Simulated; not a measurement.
# Neighbours in MnBr₂, shell by shell

MnBr₂, trigonal, space group P3̄m1 (No. 164), a = 3.887 Å and c = 7.249 Å. Cell and atoms were relaxed with PBE.

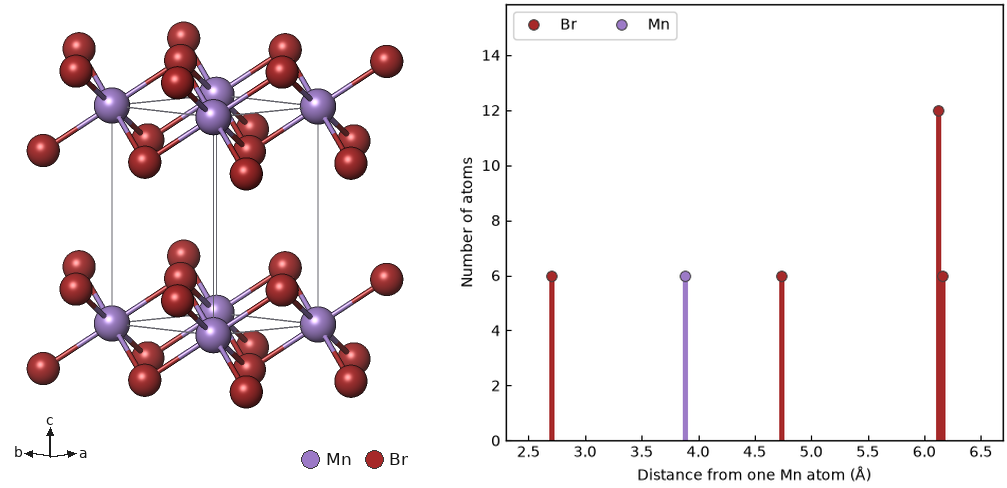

Counting outward from one Mn, the atoms come in shells: 6 Br at 2.70 Å, 6 Mn at 3.89 Å, 6 Br at 4.74 Å and 12 Br at 6.13 Å. A pair distribution function has its peaks at these distances, each broadened by the atoms' motion. The nearest other Mn atoms lie 3.89 Å away, 1.44 times as far as the first shell.

| distance (Å) | element | atoms |
| --- | --- | --- |
| 2.704 | Br | 6 |
| 3.887 | Mn | 6 |
| 4.735 | Br | 6 |
| 6.127 | Br | 12 |
| 6.163 | Br | 6 |

The run says nothing on whether this crystal structure is the stable one.

The run (cell relaxation, PBE, spin-polarised, MnBr2, 3 atoms, k-mesh 8×8×4, cutoff 420 eV) took 24 s on 1 thread of AMD EPYC 9R45 (Zen 5), shared host.
